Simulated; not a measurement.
**BAs: elastic constants**

This session takes BAs and sets out to get the elastic tensor.

Program: an electronic-structure code. Level of theory: DFT PBE, scalar-relativistic, plane waves, PAW. These are calculated values, not measurements.

1 further run of the same task is left out (set aside as unsound or not needed).

**Experimental background.**

“Basic Physical Properties of Cubic Boron Arsenide”, 2019, arxiv:1911.11281 quotes, for a bulk crystal of BAs: bulk modulus 148 GPa.

How close the calculation comes is told below.

**1. The starting structure**

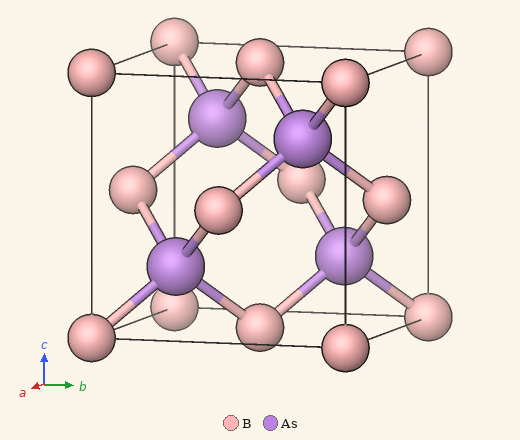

The starting structure, seen slightly off an axis (boron pink, arsenic purple). Atoms on the faces are drawn again on the opposite ones. The cell drawn here is the conventional one.

Coordinates:

```cif
data_structure
_symmetry_space_group_name_H-M 'P 1'
_symmetry_Int_Tables_number 1
_cell_length_a 3.4038
_cell_length_b 3.4038
_cell_length_c 3.4038
_cell_angle_alpha 60.000
_cell_angle_beta 60.000
_cell_angle_gamma 60.000
_cell_volume 27.89
loop_
_atom_site_label
_atom_site_type_symbol
_atom_site_fract_x
_atom_site_fract_y
_atom_site_fract_z
_atom_site_occupancy
B1 B 0.00000 0.00000 0.00000 1
As1 As 0.25000 0.25000 0.25000 1
```

It is the result of an earlier relaxation at this level (volume 13.94 Å³/atom; gap on the mesh: 1.27 eV).

**2. Strained cells: the elastic tensor**

Contents of input.yaml:

```yaml
crystal:
  lattice:
    - [0.0, 2.4068381455, 2.4068381455]
    - [2.4068381455, 0.0, 2.4068381455]
    - [2.4068381455, 2.4068381455, 0.0]
  atoms:
    - { symbol: B, position: [0.0, 0.0, 0.0] }
    - { symbol: As, position: [0.25, 0.25, 0.25] }
basis:
  ecutwfc: 240.0
kpoints:
  mp_grid: { grid: [10, 10, 10] }
hamiltonian:
  xc: pbe
scf:
  occupations: { method: fixed }
output:
  forces: true
  stress: true
  eigenvalues: true
  polarization: {}
elastic:
  mode: relaxed_ion
  stencil: two_point
```

Started as:

```sh
$ dft run input.yaml --threads 1 --pin off --max-ram 2560MiB --backend cpu --events-out ev --progress --plain --runs-dir out
```

Standard output:

```text
Warning: basis.ecutwfc = 240 eV is below the records' recommended 420 eV, and the density's cutoff is lower with it unless basis.ecutrho_ratio is high enough to keep the records' density cutoff: compare with a run at a higher cutoff
Warning: RAYON_NUM_THREADS=1 ignored (pool sized by the plan → 1); use --threads N
Engine: dft, x86_64-unknown-linux-gnu
Pseudopotentials: kind: paw
Pseudopotential: B, paw, valence charge 3, recommended cutoff 420 eV (normal), B.paw
Pseudopotential: As, paw, valence charge 15, recommended cutoff 420 eV (normal), As.paw
Functional definition: PBE
  parameter kappa = 0.804
  parameter beta = 0.06672455060314922
  exchange = pbe_x(kappa = kappa, mu = beta*pi^2/3)
  correlation = pbe_c(beta = beta)
Crystal: 2 atoms, lattice volume = 27.885 Å³
Basis set: ecut = 240 eV, 259 PW (Γ), exchange–correlation on 36×36×36 points (8 copies of the dense FFT grid, shifted against one another)
Bands: 13, of which v1, the nominal top of the filled ones, is band 9 counted from 1 (8 counted from 0)
Symmetry: 24 space group operations
Space group: F-43m (ITA 216), of the structure as read, at distance tolerance 3.0e-5 Å
k-points: 47 of 1000 (time reversal used)
Non-local potential: B, projectors of the file, l = 0: 2, l = 1: 2, l = 2: 1
Non-local potential: As, projectors of the file, l = 0: 2, l = 1: 2, l = 2: 3, l = 3: 1
PAW form: soft (Blöchl's): semilocal exchange-correlation on the pseudo side does not see the compensation charge
PAW one-centre angular grid: B, 110 points (default); XC on 64 Gauss nodes
PAW one-centre angular grid: As, 590 points (default); XC on 64 Gauss nodes
Initial density: superposition of atomic densities (neutral atoms: chi_scale 0, normalization atom), corrected by the library's trained network
Initial wavefunctions: pseudopotential atomic-orbital guess
Functional: x = pbe(κ = 0.804, μ = 0.2195149727645171), c = pbe(β = 0.06672455060314922)
SCF iter   1: F=—  HF=-5011.025202 eV  |F-HF|=—  |Δ(HF+E_count)|=         —  Δρ=5.85e-3  dr2=3.48e-3  ethr=1.77e-3  ⟨swp⟩=3.9  Hψ=2558  notcnv=0  defer=75
preconditioner: auto → none  [insulator: Δε(μ)=1.252 eV  Ē_g=12.310 eV  n_scr=8 (ndim 8)  ℏωp=19.9 eV  f_vac=0.001  ε∞_Penn≈3.6]
SCF iter   2: F=—  HF=-5010.896872 eV  |F-HF|=—  |Δ(HF+E_count)|=   1.28e-1  Δρ=4.72e-3  dr2=6.22e-3  ethr=1.94e-5  ⟨swp⟩=2.8  Hψ=1577  notcnv=0  defer=87
SCF iter   3: F=—  HF=-5010.889400 eV  |F-HF|=—  |Δ(HF+E_count)|=   7.47e-3  Δρ=2.76e-3  dr2=1.69e-3  ethr=1.94e-5  ⟨swp⟩=2.0  Hψ=1135  notcnv=0  defer=87
SCF iter   4: F=—  HF=-5010.888899 eV  |F-HF|=—  |Δ(HF+E_count)|=   5.01e-4  Δρ=7.68e-4  dr2=1.04e-4  ethr=9.39e-6  ⟨swp⟩=2.7  Hψ=1059  notcnv=0  defer=87
SCF iter   5: F=—  HF=-5010.888878 eV  |F-HF|=—  |Δ(HF+E_count)|=   2.09e-5  Δρ=1.44e-4  dr2=3.43e-6  ethr=5.80e-7  ⟨swp⟩=2.0  Hψ=738  notcnv=0
SCF iter   6: F=—  HF=-5010.888883 eV  |F-HF|=—  |Δ(HF+E_count)|=   4.55e-6  Δρ=4.69e-6  dr2=4.32e-9  ethr=1.91e-8  ⟨swp⟩=1.9  Hψ=768  notcnv=0
SCF iter   7: F=—  HF=-5010.888883 eV  |F-HF|=—  |Δ(HF+E_count)|=   1.01e-7  Δρ=7.96e-7  dr2=1.06e-10  ethr=2.40e-11  ⟨swp⟩=2.0  Hψ=946  notcnv=0
SCF iter   8: F=—  HF=-5010.888883 eV  |F-HF|=—  |Δ(HF+E_count)|=  2.10e-10  Δρ=2.99e-8  dr2=2.34e-13  ethr=5.89e-13 (applied; sched 1.00e-12)  ⟨swp⟩=2.0  Hψ=799  notcnv=0
SCF iter   9: F=-5010.888883 eV  HF=-5010.888883 eV  |F-HF|=2.73e-12  |Δ(HF+E_count)|=  2.73e-12  Δρ=2.15e-9  dr2=9.80e-16  ethr=1.00e-12  ⟨swp⟩=4.0  Hψ=1821  notcnv=0
SCF 1 converged in 9 iterations: F = -5010.888883 eV  dr2 = 9.80e-16
Crystal: 2 atoms, lattice volume = 27.829 Å³
Symmetry: 8 space group operations
k-points: 102 of 1000 (time reversal used)
Initial density: handed on by an earlier stage of this run
Initial wavefunctions: pseudopotential atomic-orbital guess (no wavefunctions were taken with the density)
iter 1 solved again at ethr=7.65e-6 eV; its pass at ethr=3.10e-3 eV (dr2=1.38e-3 eV) is discarded
SCF iter   1: F=—  HF=-5010.896701 eV  |F-HF|=—  |Δ(HF+E_count)|=         —  Δρ=3.71e-3  dr2=1.38e-3  ethr=7.65e-6  ⟨swp⟩=1.5  Hψ=7782  notcnv=0  defer=168
preconditioner: auto → none  [insulator: Δε(μ)=1.239 eV  Ē_g=12.314 eV  n_scr=8 (ndim 8)  ℏωp=19.9 eV  f_vac=0.001  ε∞_Penn≈3.6]
SCF iter   2: F=—  HF=-5010.896223 eV  |F-HF|=—  |Δ(HF+E_count)|=   4.78e-4  Δρ=1.76e-3  dr2=2.38e-4  ethr=7.65e-6  ⟨swp⟩=3.0  Hψ=2347  notcnv=0  defer=202
SCF iter   3: F=—  HF=-5010.896151 eV  |F-HF|=—  |Δ(HF+E_count)|=   7.14e-5  Δρ=3.63e-4  dr2=3.41e-5  ethr=1.32e-6  ⟨swp⟩=2.4  Hψ=2019  notcnv=0  defer=4
SCF iter   4: F=—  HF=-5010.896146 eV  |F-HF|=—  |Δ(HF+E_count)|=   4.95e-6  Δρ=6.95e-5  dr2=4.31e-7  ethr=1.89e-7  ⟨swp⟩=2.1  Hψ=1696  notcnv=0
SCF iter   5: F=—  HF=-5010.896146 eV  |F-HF|=—  |Δ(HF+E_count)|=   1.45e-7  Δρ=8.06e-6  dr2=6.61e-9  ethr=2.39e-9  ⟨swp⟩=2.8  Hψ=2091  notcnv=0
SCF iter   6: F=—  HF=-5010.896146 eV  |F-HF|=—  |Δ(HF+E_count)|=   1.01e-8  Δρ=9.77e-7  dr2=1.26e-10  ethr=3.67e-11  ⟨swp⟩=2.9  Hψ=2258  notcnv=0
SCF iter   7: F=—  HF=-5010.896146 eV  |F-HF|=—  |Δ(HF+E_count)|=  3.00e-10  Δρ=4.56e-8  dr2=2.90e-13  ethr=6.99e-13 (applied; sched 1.00e-12)  ⟨swp⟩=2.6  Hψ=2180  notcnv=0
SCF iter   8: F=-5010.896146 eV  HF=-5010.896146 eV  |F-HF|=9.09e-13  |Δ(HF+E_count)|=  9.09e-13  Δρ=5.99e-9  dr2=5.55e-15  ethr=1.00e-12  ⟨swp⟩=3.9  Hψ=3806  notcnv=0
SCF 2 converged in 8 iterations: F = -5010.896146 eV  dr2 = 5.55e-15
NSCF: frozen V_eff on 105 k-points
Crystal: 2 atoms, lattice volume = 27.941 Å³
iter 1 solved again at ethr=7.91e-6 eV; its pass at ethr=3.10e-3 eV (dr2=1.42e-3 eV) is discarded
SCF iter   1: F=—  HF=-5010.897403 eV  |F-HF|=—  |Δ(HF+E_count)|=         —  Δρ=3.75e-3  dr2=1.42e-3  ethr=7.91e-6  ⟨swp⟩=1.5  Hψ=7791  notcnv=0  defer=169
preconditioner: auto → none  [insulator: Δε(μ)=1.268 eV  Ē_g=12.281 eV  n_scr=8 (ndim 8)  ℏωp=19.9 eV  f_vac=0.001  ε∞_Penn≈3.6]
SCF iter   2: F=—  HF=-5010.896957 eV  |F-HF|=—  |Δ(HF+E_count)|=   4.46e-4  Δρ=1.76e-3  dr2=2.40e-4  ethr=7.91e-6  ⟨swp⟩=3.0  Hψ=2431  notcnv=0  defer=203
SCF iter   3: F=—  HF=-5010.896915 eV  |F-HF|=—  |Δ(HF+E_count)|=   4.23e-5  Δρ=4.05e-4  dr2=3.45e-5  ethr=1.33e-6  ⟨swp⟩=2.4  Hψ=1739  notcnv=0  defer=9
SCF iter   4: F=—  HF=-5010.896912 eV  |F-HF|=—  |Δ(HF+E_count)|=   2.80e-6  Δρ=8.28e-5  dr2=5.17e-7  ethr=1.92e-7  ⟨swp⟩=2.1  Hψ=1708  notcnv=0
SCF iter   5: F=—  HF=-5010.896912 eV  |F-HF|=—  |Δ(HF+E_count)|=   3.45e-7  Δρ=9.52e-6  dr2=9.63e-9  ethr=2.87e-9  ⟨swp⟩=3.0  Hψ=2300  notcnv=0
SCF iter   6: F=—  HF=-5010.896912 eV  |F-HF|=—  |Δ(HF+E_count)|=   1.56e-8  Δρ=1.00e-6  dr2=1.41e-10  ethr=5.35e-11  ⟨swp⟩=2.9  Hψ=1997  notcnv=0
SCF iter   7: F=—  HF=-5010.896912 eV  |F-HF|=—  |Δ(HF+E_count)|=  3.32e-10  Δρ=4.46e-8  dr2=2.55e-13  ethr=7.81e-13 (applied; sched 1.00e-12)  ⟨swp⟩=2.8  Hψ=2225  notcnv=0
SCF iter   8: F=-5010.896912 eV  HF=-5010.896912 eV  |F-HF|=1.82e-12  |Δ(HF+E_count)|=    0.00e0  Δρ=7.62e-9  dr2=8.88e-15  ethr=1.00e-12  ⟨swp⟩=3.9  Hψ=3756  notcnv=0
SCF 3 converged in 8 iterations: F = -5010.896912 eV  dr2 = 8.88e-15
NSCF: frozen V_eff on 105 k-points
Symmetry: 4 space group operations
k-points: 171 of 1000 (time reversal used)
iter 1 solved again at ethr=3.75e-6 eV; its pass at ethr=3.10e-3 eV (dr2=6.74e-4 eV) is discarded
SCF iter   1: F=—  HF=-5010.894525 eV  |F-HF|=—  |Δ(HF+E_count)|=         —  Δρ=2.29e-3  dr2=6.74e-4  ethr=3.75e-6  ⟨swp⟩=2.0  Hψ=13318  notcnv=0  defer=284
preconditioner: auto → none  [insulator: Δε(μ)=1.264 eV  Ē_g=12.298 eV  n_scr=8 (ndim 8)  ℏωp=19.9 eV  f_vac=0.001  ε∞_Penn≈3.6]
SCF iter   2: F=—  HF=-5010.894289 eV  |F-HF|=—  |Δ(HF+E_count)|=   2.36e-4  Δρ=1.02e-3  dr2=9.38e-5  ethr=3.74e-6  ⟨swp⟩=2.9  Hψ=3219  notcnv=0  defer=330
SCF iter   3: F=—  HF=-5010.894270 eV  |F-HF|=—  |Δ(HF+E_count)|=   1.87e-5  Δρ=1.33e-4  dr2=1.02e-6  ethr=5.21e-7  ⟨swp⟩=2.5  Hψ=3312  notcnv=0  defer=4
SCF iter   4: F=—  HF=-5010.894270 eV  |F-HF|=—  |Δ(HF+E_count)|=   3.72e-8  Δρ=2.22e-5  dr2=1.32e-7  ethr=5.69e-9  ⟨swp⟩=2.2  Hψ=3282  notcnv=0
SCF iter   5: F=—  HF=-5010.894270 eV  |F-HF|=—  |Δ(HF+E_count)|=   2.57e-8  Δρ=7.65e-6  dr2=9.52e-9  ethr=7.35e-10  ⟨swp⟩=2.3  Hψ=3196  notcnv=0
SCF iter   6: F=—  HF=-5010.894270 eV  |F-HF|=—  |Δ(HF+E_count)|=   2.61e-9  Δρ=1.42e-6  dr2=2.89e-10  ethr=5.29e-11  ⟨swp⟩=2.4  Hψ=2806  notcnv=0
SCF iter   7: F=—  HF=-5010.894270 eV  |F-HF|=—  |Δ(HF+E_count)|=  1.69e-10  Δρ=1.58e-7  dr2=3.51e-12  ethr=1.61e-12  ⟨swp⟩=2.2  Hψ=3165  notcnv=0
SCF iter   8: F=-5010.894270 eV  HF=-5010.894270 eV  |F-HF|=1.82e-12  |Δ(HF+E_count)|=  3.64e-12  Δρ=1.23e-8  dr2=2.00e-14  ethr=1.00e-12  ⟨swp⟩=2.4  Hψ=7378  notcnv=0
SCF 4 converged in 8 iterations: F = -5010.894270 eV  dr2 = 2.00e-14
relax step   1: F+E_penalty+E_count = -5010.89427030 eV  Δ(F+E_penalty+E_count) = +0.000e0 eV  max|allowed force component| = 1.451e-2 eV/Å  Δτ_max = 0.0000 Å  (8 SCF iters, accepted)
[... 11 lines left out ...]
relax step   2: F+E_penalty+E_count = -5010.89427612 eV  Δ(F+E_penalty+E_count) = -5.817e-6 eV  max|allowed force component| = 3.952e-3 eV/Å  Δτ_max = 0.0003 Å  (7 SCF iters, accepted)
[... 8 lines left out ...]
relax step   3: F+E_penalty+E_count = -5010.89427659 eV  Δ(F+E_penalty+E_count) = -4.663e-7 eV  max|allowed force component| = 4.225e-8 eV/Å  Δτ_max = 0.0001 Å  (6 SCF iters, accepted)
[... 22 lines left out ...]
relax step   1: F+E_penalty+E_count = -5010.89427030 eV  Δ(F+E_penalty+E_count) = +0.000e0 eV  max|allowed force component| = 1.451e-2 eV/Å  Δτ_max = 0.0000 Å  (8 SCF iters, accepted)
[... 9 lines left out ...]
relax step   2: F+E_penalty+E_count = -5010.89427612 eV  Δ(F+E_penalty+E_count) = -5.817e-6 eV  max|allowed force component| = 3.952e-3 eV/Å  Δτ_max = 0.0003 Å  (7 SCF iters, accepted)
[... 7 lines left out ...]
relax step   3: F+E_penalty+E_count = -5010.89427659 eV  Δ(F+E_penalty+E_count) = -4.663e-7 eV  max|allowed force component| = 4.172e-8 eV/Å  Δτ_max = 0.0001 Å  (6 SCF iters, accepted)
iter 1 solved again at ethr=1.68e-12 eV; its pass at ethr=3.10e-3 eV (dr2=3.03e-10 eV) is discarded
SCF iter   1: F=—  HF=-5010.894271 eV  |F-HF|=—  |Δ(HF+E_count)|=         —  Δρ=1.04e-6  dr2=2.88e-10  ethr=1.68e-12  ⟨swp⟩=1.1  Hψ=10945  notcnv=0
SCF iter   2: F=—  HF=-5010.894277 eV  |F-HF|=—  |Δ(HF+E_count)|=   5.51e-6  Δρ=9.98e-7  dr2=3.55e-10  ethr=1.60e-12  ⟨swp⟩=2.4  Hψ=3839  notcnv=0
SCF iter   3: F=—  HF=-5010.894277 eV  |F-HF|=—  |Δ(HF+E_count)|=  9.19e-11  Δρ=4.84e-7  dr2=7.17e-11  ethr=1.60e-12  ⟨swp⟩=1.1  Hψ=2253  notcnv=0
SCF iter   4: F=—  HF=-5010.894277 eV  |F-HF|=—  |Δ(HF+E_count)|=  1.64e-11  Δρ=3.00e-7  dr2=2.51e-11  ethr=3.99e-13 (applied; sched 1.00e-12)  ⟨swp⟩=1.0  Hψ=2223  notcnv=0
SCF iter   5: F=—  HF=-5010.894277 eV  |F-HF|=—  |Δ(HF+E_count)|=  1.82e-12  Δρ=2.04e-7  dr2=1.11e-11  ethr=1.39e-13 (applied; sched 1.00e-12)  ⟨swp⟩=1.0  Hψ=2223  notcnv=0
SCF iter   6: F=—  HF=-5010.894277 eV  |F-HF|=—  |Δ(HF+E_count)|=  3.64e-12  Δρ=1.43e-7  dr2=5.48e-12  ethr=6.16e-14 (applied; sched 1.00e-12)  ⟨swp⟩=1.0  Hψ=2223  notcnv=0
SCF iter   7: F=—  HF=-5010.894277 eV  |F-HF|=—  |Δ(HF+E_count)|=    0.00e0  Δρ=7.56e-8  dr2=1.52e-12  ethr=3.05e-14 (applied; sched 1.00e-12)  ⟨swp⟩=1.0  Hψ=2223  notcnv=0
SCF iter   8: F=—  HF=-5010.894277 eV  |F-HF|=—  |Δ(HF+E_count)|=  1.82e-12  Δρ=3.31e-8  dr2=2.94e-13  ethr=8.45e-15 (applied; sched 1.00e-12)  ⟨swp⟩=1.0  Hψ=2223  notcnv=0
SCF iter   9: F=-5010.894277 eV  HF=-5010.894277 eV  |F-HF|=9.09e-13  |Δ(HF+E_count)|=  1.82e-12  Δρ=1.23e-8  dr2=4.04e-14  ethr=1.00e-12  ⟨swp⟩=2.4  Hψ=5880  notcnv=0
SCF 11 converged in 9 iterations: F = -5010.894277 eV  dr2 = 4.04e-14
NSCF: frozen V_eff on 174 k-points
NSCF: frozen V_eff on 50 k-points
SCF converged after 9 iterations
Free energy (F): -5010.888883 eV
Harris-Foulkes:  -5010.888883 eV  (|F-HF|=2.73e-12)
Internal energy: -5010.888883 eV  (E = F + TS)
E sigma→0 (E₀):  -5010.888883 eV
Fermi energy:    10.726162 eV
--- Per-component energies (eV) ---
  E_band       = -229.256712
  E_kinetic    = 151.739084
  E_local      = -1717.022068  (includes V_loc(G=0)·N_el)
  E_nonlocal   = -643.157002
  E_hartree    = 951.023689
  E_xc         = -111.265799
  E_vxc        = -117.407022  (∫ρ·V_xc dr)
  E_paw        = -1929.579745  (= ΣΔE_a)
  E_vpaw       = 194.543962  (= ΣTr[D̂ρ^β])
  E_aug_tail   = -0.001043  (compensation charges beyond the density's cutoff)
  E_ewald      = -1712.625998
  E_smearing   = -0.000000  (= −TS)
  E_closure    = 0.000000  (closes the sum)
  Σ components = -5010.888883   (vs F -5010.888883, Δ=0.00e0)
--- Forces (eV/Å), atoms counted from 1 ---
  atom   1  B      0.00000000    -0.00000000    -0.00000000
  atom   2  As     0.00000000    -0.00000000     0.00000000
  max |Σ_I F_I| component: 4.45e-16 eV/Å
--- Stress (GPa, compression-positive) ---
        0.009618      -0.000000      -0.000000
       -0.000000       0.009618       0.000000
       -0.000000       0.000000       0.009618
  P = ⅓ Tr σ = 0.0096 GPa (0.096 kbar)
--- Band table (eV; the first three rows and the last of 47) ---
  k-point 0: bands = ["-26.3975", "-26.3975", "-26.3975", "-26.3496", "-26.3496", "-4.4843", "10.7262", "10.7262", "10.7262", "13.9769", "13.9769", "13.9769", "15.0220"]
  k-point 1: bands = ["-26.3832", "-26.3832", "-26.3738", "-26.3247", "-26.3247", "-4.3226", "9.3438", "10.4385", "10.4385", "14.0683", "14.3782", "14.3782", "15.9997"]
  k-point 2: bands = ["-26.3732", "-26.3732", "-26.3453", "-26.3197", "-26.3197", "-3.8487", "7.0206", "9.8760", "9.8760", "13.8305", "15.1054", "15.1054", "17.7367"]
  k-point 46: bands = ["-26.3683", "-26.3296", "-26.3245", "-26.3218", "-26.2760", "-0.2914", "2.7151", "5.5213", "5.7819", "15.3224", "15.5717", "18.5162", "18.6491"]
--- Elastic constants: 2 strain directions × 2 members + reference (group order 24) ---
  dense FFT box of the reference and of every strained cell: 18×18×18
  strains applied: 11, 23; error gains: componentwise 1.00 (the most a stress slope's error grows in a printed constant), spectral 1.73 (1 for all six strains in a standard setting)
  C = ∂σ_k/∂η_j (tension-positive GPa; Voigt order 11 22 33 23 13 12):
       282.714     78.261     78.261     -0.000      0.000      0.000
        78.261    282.714     78.261     -0.000      0.000      0.000
        78.261     78.261    282.714     -0.000      0.000      0.000
        -0.000      0.000      0.000    146.640     -0.000     -0.000
         0.000     -0.000      0.000      0.000    146.640     -0.000
        -0.000      0.000     -0.000      0.000     -0.000    146.640
  reference stress σ⁰ (GPa):     -0.010     -0.010     -0.010     -0.000      0.000      0.000
  C* (energy form; C + prestress term) asymmetry max|C*_kj − C*_jk| = 2.842e-14 GPa — a small one proves nothing (zero by symmetry where the batch's group is 432, −43m or m−3m); a large one is finite-difference/SCF noise where every solve meets its electron count
  moduli (Voigt/Reuss/Hill, GPa): K = 146.41/146.41/146.41   G = 128.87/124.93/126.90   E = 295.37   ν = 0.164
  mechanically stable: yes (min eigenvalue of sym C = 146.64 GPa)
  e, the proper piezoelectric tensor (elastic.mode: relaxed_ion; C/m²; rows x y z; Voigt order 11 22 33 23 13 12):
      -0.00000    0.00000    0.00000   -0.15735    0.00000    0.00000
       0.00000    0.00000   -0.00000    0.00000   -0.15735    0.00000
       0.00000   -0.00000   -0.00000   -0.00000    0.00000   -0.15735
  ±, each entry's uncertainty from the finite density of the strings (C/m²), an estimate: the size of the correction for it that the entry includes:
       0.00000    0.00000    0.00000    0.00839    0.00000    0.00000
       0.00000    0.00000    0.00000    0.00000    0.00839    0.00000
       0.00000    0.00000    0.00000    0.00000    0.00000    0.00839
  the group's symmetry takes up to 8.1e-9 C/m² out of the measured responses: error of the strings' finite density and of the mesh across them, as far as it breaks the symmetry (raise kpoints.mp_grid and any string_points); the largest step of a string from the reference is 0.004 rad
  strain η (Voigt 11):  stress-route row diagonal C_11 = 282.71 GPa, energy-path curvature d²(F+E_count+ΔE)/dδ²/Ω₀ = 469.66 GPa
         δ    σ_11 (GPa)             F (eV)   n_scf  n_hpsi   n_pw
    -2.000e-3      -0.4298       -5010.8961464       8   24804    259   relax 0 steps, max|allowed force component| 1.87e-16 eV/Å
     2.000e-3       0.7011       -5010.8969123       8   24582    259   relax 0 steps, max|allowed force component| 1.08e-16 eV/Å
  strain η (Voigt 23):  stress-route row diagonal C_44 = 146.64 GPa, energy-path curvature d²(F+E_count+ΔE)/dδ²/Ω₀ = 313.41 GPa
         δ    σ_23 (GPa)             F (eV)   n_scf  n_hpsi   n_pw
    -2.000e-3      -0.2933       -5010.8942766       9   35079    259   relax 3 steps, max|allowed force component| 4.23e-8 eV/Å
     2.000e-3       0.2933       -5010.8942766       9   35082    259   relax 3 steps, max|allowed force component| 4.17e-8 eV/Å
--- Formal polarisation (Berry phase): one branch of a lattice of values; only differences between neighbouring runs are physical ---
  axis  mesh            electronic          ionic      p = total  spread (rad)  least overlap  resolved gap  δp at fixed H ≤   (phases in cycles; p mod 1; gap in eV; gap and δp judge the states as solved, not the mesh's step, its correction or the SCF's stop)
  b1    10×10×10       -0.50000000     3.75000000     3.25000000      0.185008         0.8301        3.2507           1.3e-6
  b2    10×10×10       -0.50000000     3.75000000     3.25000000      0.185008         0.8301        3.2507           1.3e-6
  b3    10×10×10       -0.50000000     3.75000000     3.25000000      0.185008         0.8301        3.2507           1.3e-6
  quantum along a1:   0.12206502 e/Å² =   195.569725 µC/cm²
  quantum along a2:   0.12206502 e/Å² =   195.569725 µC/cm²
  quantum along a3:   0.12206502 e/Å² =   195.569725 µC/cm²
  P = (  0.56103453,   0.56103453,   0.56103453) e/Å² = (  898.876410,   898.876410,   898.876410) µC/cm²  (mod the quanta)
```

It took 48 s on 1 thread of Intel Xeon Platinum 8259CL at 2.50GHz (Skylake/Cascade Lake), shared host; peak memory 0.41 GiB.

What follows for a polycrystal (Hill averages; density 5.105 g/cm³):

| quantity | value |
| --- | --- |
| bulk modulus B | 146.4 GPa |
| shear modulus G | 126.9 GPa |
| B/G | 1.15 |
| universal anisotropy index | 0.16 |
| sound speeds v_l, v_t | 7863, 4986 m/s |
| Debye temperature Θ | 678 K |

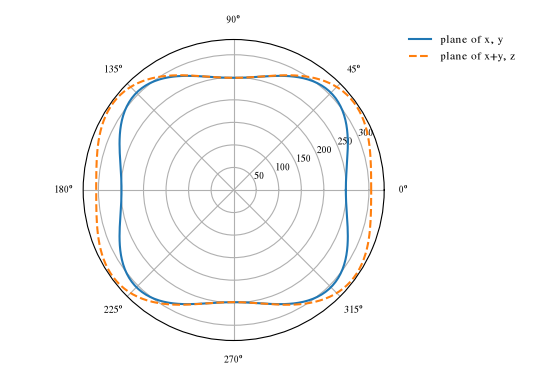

Young's modulus (GPa, as the radius) by direction in planes through the Cartesian axes; the angle runs from the first direction named to the second, and planes that repeat another are left out.

Proper relaxed-ion piezoelectric tensor e (C/m²; columns xx yy zz yz xz xy; signs follow the cell's orientation):

```
x    0.000  0.000  0.000 -0.157  0.000  0.000
y    0.000  0.000  0.000  0.000 -0.157  0.000
z    0.000  0.000  0.000  0.000  0.000 -0.157
```

Strain coefficients d = e·C⁻¹ (pC/N):

```
x    0.00  0.00  0.00 -1.07  0.00  0.00
y    0.00  0.00  0.00  0.00 -1.07  0.00
z    0.00  0.00  0.00  0.00  0.00 -1.07
```

**3. Summary of results**

| quantity | value |
| --- | --- |
| C11, C12, C44 (relaxed-ion) | 283, 78, 147 GPa |
| B, G, E (Hill) (relaxed-ion) | 146, 127, 295 GPa |
| Poisson ratio (relaxed-ion) | 0.16 |
| Debye temperature | 678 K |
| largest piezoelectric component e, in size (relaxed-ion) | 0.16 C/m² |

In words: The tensor is positive definite (least eigenvalue 147 GPa), so the crystal resists every homogeneous strain. B/G = 1.15 lies under 1.75, which by Pugh's rule of thumb suggests brittle behaviour; Young's modulus ranges from about 249 to 330 GPa with direction. Measured bulk modulus of BAs: 148 GPa (quoted in “Basic Physical Properties of Cubic Boron Arsenide”, 2019, arxiv:1911.11281). This calculation gives 146 GPa (-1.1 %). The run is for a static lattice at zero temperature. Lacking a centre of inversion, it is piezoelectric, with |d| up to 1.1 pC/N. The settings are coarse, so take the values as rough.
